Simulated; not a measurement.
## Run report: BN, single-point calculation

- system: BN (F-43m, 2 atoms in the cell)
- method: DFT, PBE, plane waves, PAW, no spin polarisation

The structure derives from an entry of the Crystallography Open Database.

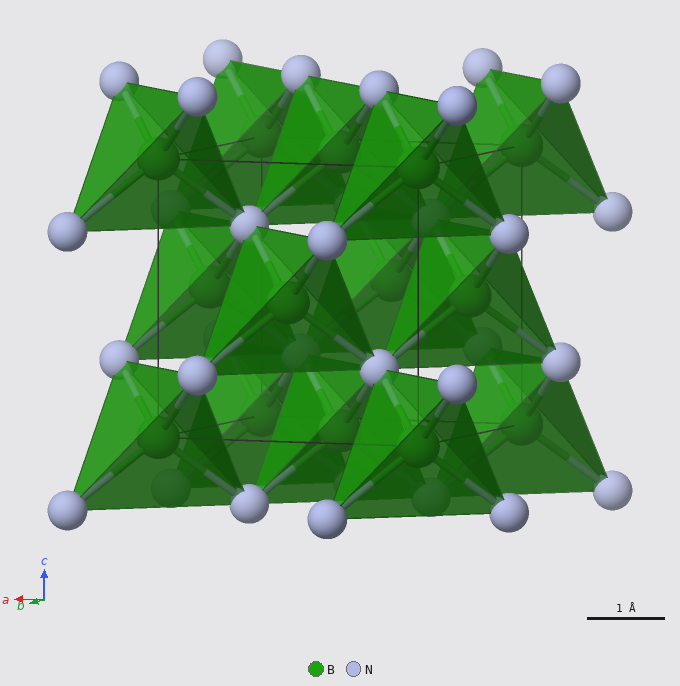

The structure (polyhedral view of the cell 4 times as large as that of the calculation, set on its symmetry axes, seen at an oblique angle; polyhedra are completed across the faces of the cell).

### The input
```yaml
crystal:
  lattice:
    - [0.0, 1.8329859616, 1.8329859616]
    - [1.8329859616, 0.0, 1.8329859616]
    - [1.8329859616, 1.8329859616, 0.0]
  atoms:
    - { symbol: B, position: [0.0, 0.0, 0.0] }
    - { symbol: "N", position: [0.25, 0.25, 0.25] }
basis:
  ecutwfc: 240.0
kpoints:
  mp_grid: { grid: [10, 10, 10] }
  band_path:
    path:
      - [[0.0, 0.0, 0.0], [-0.5, -0.5, 0.0], [-0.375, -0.375, 0.25]]
      - [[-0.375, 0.0, 0.375], [0.0, 0.0, 0.0], [0.0, 0.0, 0.5], [-0.5, -0.25, 0.25], [-0.5, -0.5, 0.0]]
    npoints: 14
hamiltonian:
  xc: pbe
scf:
  occupations: { method: fixed }
  n_extra_bands: 6
output:
  forces: true
  stress: true
  eigenvalues: true
  populations: true
  dos: { projected: true, de: 0.02, nscf_kmesh: { grid: [15, 15, 15] } }
  bader: true
  write_density: true
  write_potential: true
  elf: true
  volumetric_format: npy
```

Run on 1 thread of Intel Xeon (Granite Rapids), 64 GiB of memory available, shared host.

Launch command:
```bash
dft run input.yaml --threads 1 --pin off --max-ram 2560MiB --backend cpu --events-out ev --progress --plain --runs-dir out
```

### Log
```
Warning: basis.ecutwfc = 240 eV is below the records' recommended 420 eV, and the density's cutoff is lower with it unless basis.ecutrho_ratio is high enough to keep the records' density cutoff: compare with a run at a higher cutoff
scf.n_extra_bands = 6 over 4 filled bands (N_el = 8.0): the run solves 10 bands
Engine: dft, x86_64-unknown-linux-gnu
Pseudopotentials: kind: paw
Pseudopotential: B, paw, valence charge 3, recommended cutoff 420 eV (normal), B.paw
Pseudopotential: N, paw, valence charge 5, recommended cutoff 420 eV (normal), N.paw
Functional definition: PBE
  parameter kappa = 0.804
  parameter beta = 0.06672455060314922
  exchange = pbe_x(kappa = kappa, mu = beta*pi^2/3)
  correlation = pbe_c(beta = beta)
Crystal: 2 atoms, lattice volume = 12.317 Å³
Basis set: ecut = 240 eV, 113 PW (Γ), exchange–correlation on 30×30×30 points (8 copies of the dense FFT grid, shifted against one another)
Bands: 10, of which v1, the nominal top of the filled ones, is band 4 counted from 1 (3 counted from 0)
Symmetry: 24 space group operations
Space group: F-43m (ITA 216), of the structure as read, at distance tolerance 2.3e-5 Å
k-points: 47 of 1000 (time reversal used)
Non-local potential: B, projectors of the file, l = 0: 2, l = 1: 2, l = 2: 1
Non-local potential: N, projectors of the file, l = 0: 2, l = 1: 2, l = 2: 1
PAW form: soft (Blöchl's): semilocal exchange-correlation on the pseudo side does not see the compensation charge
PAW one-centre angular grid: B, 110 points (default); XC on 64 Gauss nodes
PAW one-centre angular grid: N, 110 points (default); XC on 64 Gauss nodes
Initial density: superposition of atomic densities (neutral atoms: chi_scale 0, normalization atom), corrected by the library's trained network
Initial wavefunctions: pseudopotential atomic-orbital guess
Functional: x = pbe(κ = 0.804, μ = 0.2195149727645171), c = pbe(β = 0.06672455060314922)
SCF iter   1: F=—  HF=-540.895306 eV  |F-HF|=—  |Δ(HF+E_count)|=         —  Δρ=4.14e-2  dr2=7.35e-2  ethr=1.77e-3  ⟨swp⟩=3.5  Hψ=2315  notcnv=0  defer=176
preconditioner: auto → none  [insulator: Δε(μ)=4.250 eV  Ē_g=23.029 eV  n_scr=0 (ndim 8)  ℏωp=29.9 eV  f_vac=0.000  ε∞_Penn≈2.7]
SCF iter   2: F=—  HF=-540.881937 eV  |F-HF|=—  |Δ(HF+E_count)|=   1.34e-2  Δρ=1.61e-2  dr2=1.11e-2  ethr=9.19e-4  ⟨swp⟩=2.4  Hψ=992  notcnv=0  defer=180
SCF iter   3: F=—  HF=-540.883209 eV  |F-HF|=—  |Δ(HF+E_count)|=   1.27e-3  Δρ=7.77e-3  dr2=1.30e-3  ethr=1.39e-4  ⟨swp⟩=2.0  Hψ=503  notcnv=0  defer=181
SCF iter   4: F=—  HF=-540.884133 eV  |F-HF|=—  |Δ(HF+E_count)|=   9.24e-4  Δρ=3.29e-3  dr2=2.47e-4  ethr=1.63e-5  ⟨swp⟩=3.0  Hψ=634  notcnv=0  defer=181
SCF iter   5: F=—  HF=-540.884309 eV  |F-HF|=—  |Δ(HF+E_count)|=   1.76e-4  Δρ=7.00e-4  dr2=1.08e-5  ethr=3.08e-6  ⟨swp⟩=3.0  Hψ=691  notcnv=0  defer=178
SCF iter   6: F=—  HF=-540.884303 eV  |F-HF|=—  |Δ(HF+E_count)|=   6.27e-6  Δρ=7.50e-5  dr2=1.22e-7  ethr=1.35e-7  ⟨swp⟩=2.0  Hψ=590  notcnv=0  defer=68
SCF iter   7: F=-540.884303 eV  HF=-540.884303 eV  |F-HF|=3.16e-10  |Δ(HF+E_count)|=   1.20e-7  Δρ=4.09e-6  dr2=3.89e-10  ethr=1.25e-9  ⟨swp⟩=10.1  Hψ=2792  notcnv=0
SCF 1 converged in 7 iterations: F = -540.884303 eV  dr2 = 3.89e-10
  greatest PAW one-centre occupation: 0.783 electrons in one spin orbital (limit 2), on the N atom at site 1 (counted from 0), in its partial waves of l = 0
NSCF: frozen V_eff on 86 k-points
NSCF: frozen V_eff on 120 k-points
SCF converged after 7 iterations
Free energy (F): -540.884303 eV
Harris-Foulkes:  -540.884303 eV  (|F-HF|=3.16e-10)
Internal energy: -540.884303 eV  (E = F + TS)
E sigma→0 (E₀):  -540.884303 eV
Fermi energy:    10.480389 eV
--- Per-component energies (eV) ---
  E_band       = 22.855149
  E_kinetic    = 186.436781
  E_local      = -176.234951  (includes V_loc(G=0)·N_el)
  E_nonlocal   = 51.897326
  E_hartree    = 49.211121
  E_xc         = -94.254875
  E_vxc        = -117.260587  (∫ρ·V_xc dr)
  E_paw        = -204.539340  (= ΣΔE_a)
  E_vpaw       = -20.406981  (= ΣTr[D̂ρ^β])
  E_aug_tail   = 0.001282  (compensation charges beyond the density's cutoff)
  E_ewald      = -353.401645
  E_smearing   = -0.000000  (= −TS)
  E_closure    = 0.000000  (closes the sum)
  Σ components = -540.884303   (vs F -540.884303, Δ=0.00e0)
--- Forces (eV/Å), atoms counted from 1 ---
  atom   1  B      0.00000000    -0.00000000     0.00000000
  atom   2  N     -0.00000000    -0.00000000     0.00000000
  max |Σ_I F_I| component: 6.20e-16 eV/Å
--- Stress (GPa, compression-positive) ---
       -0.008150       0.000000      -0.000000
       -0.000000      -0.008150       0.000000
       -0.000000       0.000000      -0.008150
  P = ⅓ Tr σ = -0.0082 GPa (-0.082 kbar)
--- Band table (eV; the first three rows and the last of 47) ---
  k-point 0: bands = ["-9.3575", "10.4804", "10.4804", "10.4804", "19.3117", "19.3117", "19.3117", "19.9468", "34.4121", "37.8445"]
  k-point 1: bands = ["-9.1205", "9.2637", "10.2471", "10.2471", "19.3411", "19.6766", "19.6766", "20.9381", "34.2619", "35.3035"]
  k-point 2: bands = ["-8.4348", "6.7017", "9.7610", "9.7610", "19.5908", "20.4519", "20.4519", "22.9697", "33.7066", "33.8847"]
  k-point 46: bands = ["-3.8564", "2.8765", "4.2324", "4.4897", "19.2195", "23.2659", "24.2556", "26.2289", "29.6260", "35.7080"]
--- Löwdin populations: 2 sites ---
  site symbol       q [e]
     0      B      2.6741
     1      N      5.2983
  spilling = 0.003449 (of n_electrons = 8.000000)
--- Bader charges: 2 sites ---
  site symbol  charge [e]  shift [e]
     0      B      2.0312     0.0019
     1      N     -2.0312     0.0019
  estimated error of the sums over rays = 4.8e-4 e
```

### Results in brief

| quantity | value |
| --- | --- |
| outcome | converged |
| space group (tolerance 0.01 Å) | F-43m (216) |
| electrons treated | 8 |
| free energy | −540.8843 eV |
| Fermi energy | 10.480 eV |
| gap on the k-point mesh | 4.43 eV |
| gap on the band path | 4.43 eV |
| pressure | −0.01 GPa |
| largest force (length of the vector) | under 0.001 eV/Å |
| wall time | 13 s |
| peak memory | 0.33 GiB |

These settings are looser than, or depart from, a standard set-up, so the numbers are not reference values for this system. Warnings of the run: the cutoff is below the recommended one.
